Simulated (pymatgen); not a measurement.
# X-ray and neutron powder patterns of Sr₂CoGe₂O₇

Sr₂CoGe₂O₇ (space group P4̄2₁m, No. 113); a = 8.169 Å and c = 5.325 Å. Both patterns were computed from this one structure by kinematic theory, for Cu Kα₁ radiation (1.5406 Å) and neutrons of 1.494 Å (nuclear scattering alone). The axis d doesn’t depend on the wavelength, so lines of the same planes stand at the same place.

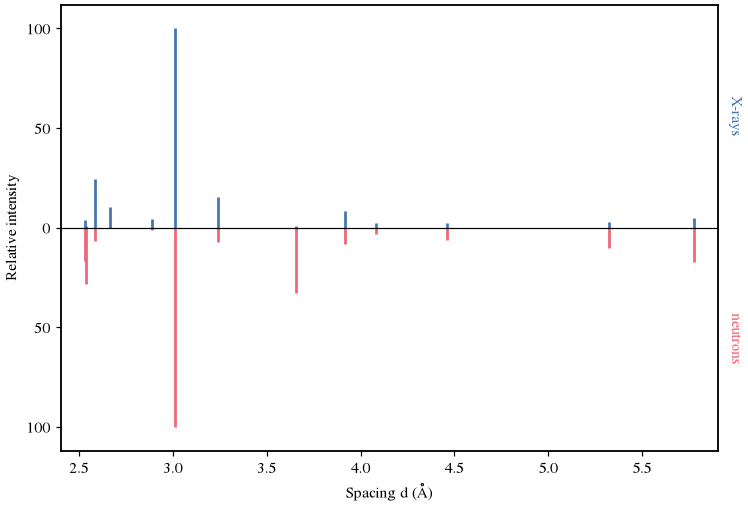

(211), at d = 3.013 Å, is the strongest line with both in the range shown. (210) goes from 1 % with X-rays to 33 % with neutrons. X-rays scatter from electrons, so Sr with 38 of them outweighs O with 8, and the atoms' scattering falls off towards small d. Neutrons scatter from nuclei, without such a fall-off, and with scattering lengths that have nothing to do with the number of electrons: 7.0 fm for Sr, 8.2 fm for Ge, 2.5 fm for Co and 5.8 fm for O. The X-ray pattern was computed with B factors of 0.5 to 0.6 Å², the neutron pattern with B factors of 0.8 to 1.6 Å². Both patterns are scaled to their strongest line in the range shown; lines under about 0.5 % are missing.

Run times and hardware (pymatgen, Sr2CoGe2O7), all on 1 thread of Arm Neoverse V1, shared host:

| run | wall time |
| --- | --- |
| X-ray powder pattern | 1.4 s |
| neutron powder pattern | 1.5 s |
